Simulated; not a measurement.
# Relaxation around C on the O site in ThSO

C on the O site in ThSO, a crystal with space group P4/nmm: charge state −2, in a supercell of 48 atoms. The atoms were relaxed with r²SCAN.

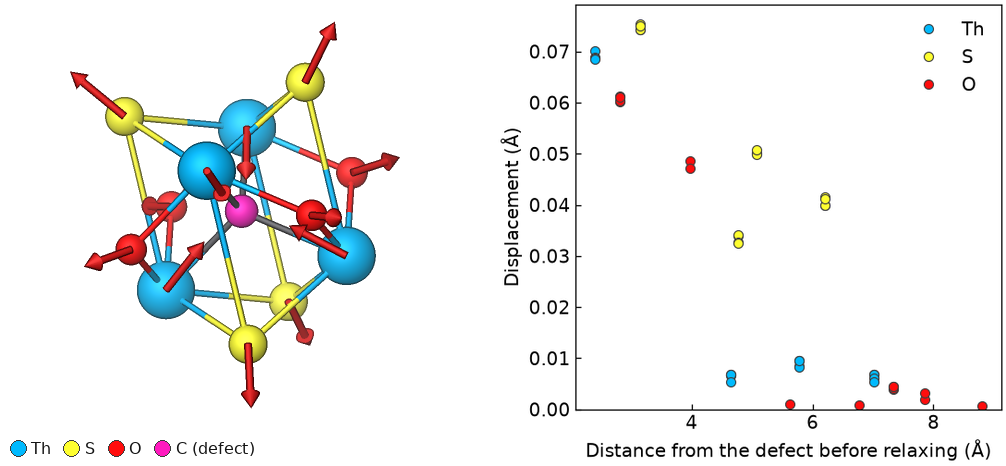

Left: the surroundings of the defect before relaxing, with arrows 20 times as long as the displacements. Right: how far each other atom moves.

The nearest neighbours of the C atom are four Th. Their distance from it shrinks from 2.40 to 2.34 Å on average. The largest displacement of another atom is 0.08 Å; beyond 4.0 Å, half the shortest distance between a defect and its periodic image, no atom moves by more than 0.06 Å.

Run time: 57 s on 4 threads of Arm Neoverse V1, shared host (relaxation of atoms, r2SCAN, Th16CS16O15, 48 atoms, charge -2, k-mesh 1×1×1, cutoff 500 eV).
